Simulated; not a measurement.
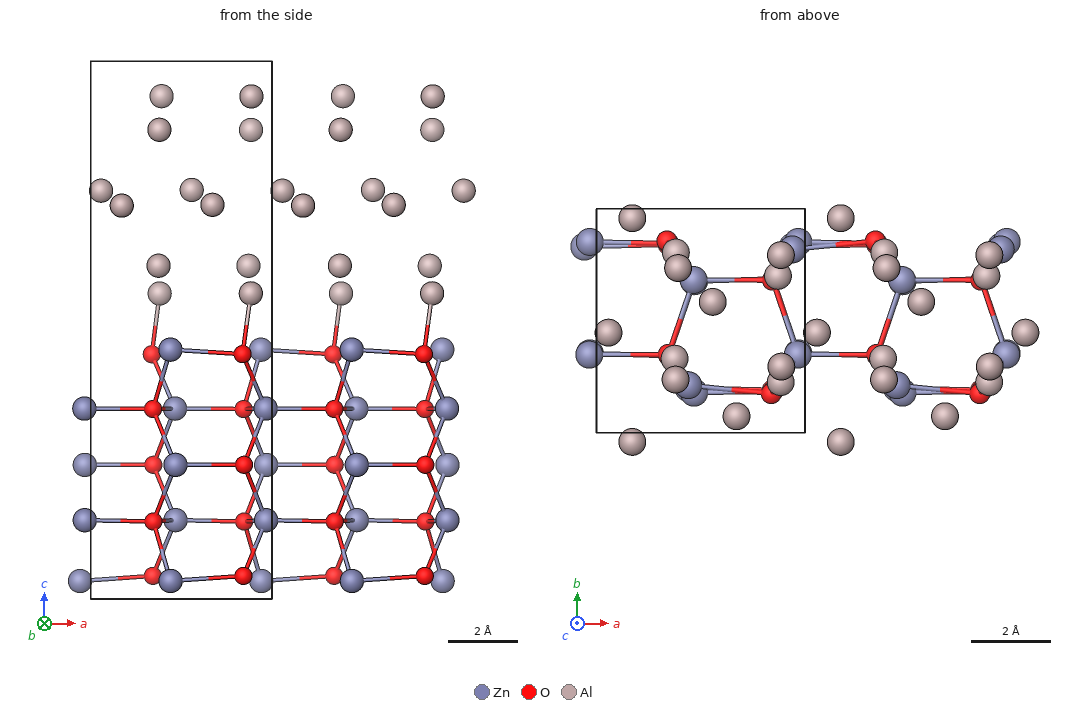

A ball-and-stick picture of a periodic stack of two materials, seen from the side and from above; the box is the simulation cell in a reduced setting, and 2×1 cells are drawn in the plane (a layer on the cell's face shows at both ends).

Name the layers and the planes on which they meet.

Answer. ZnO (1 1 0) (P6_3mc, 20 atoms) and Al (1 1 1) (Fm-3m, 12 atoms).

Give the in-plane cell and the period of the stack.

Answer. The in-plane vectors are 5.29 and 5.68 Å long, those of ZnO, to which Al is strained; the stack repeats after 15.7 Å.

The atoms and the stacking vector were relaxed with DFT PBE, scalar-relativistic, plane waves, PAW, the in-plane cell held. The two parents, named as they started, are listed structures, not always the stable forms, and thin layers can change their stacking on relaxation.

The PBE cell relaxation behind this (32 atoms in its input) took 18 min of wall time on 4 threads of Intel Xeon Platinum 8488C (Sapphire Rapids), with a peak memory of 3.1 GiB. The host was shared, and the program was a development build.
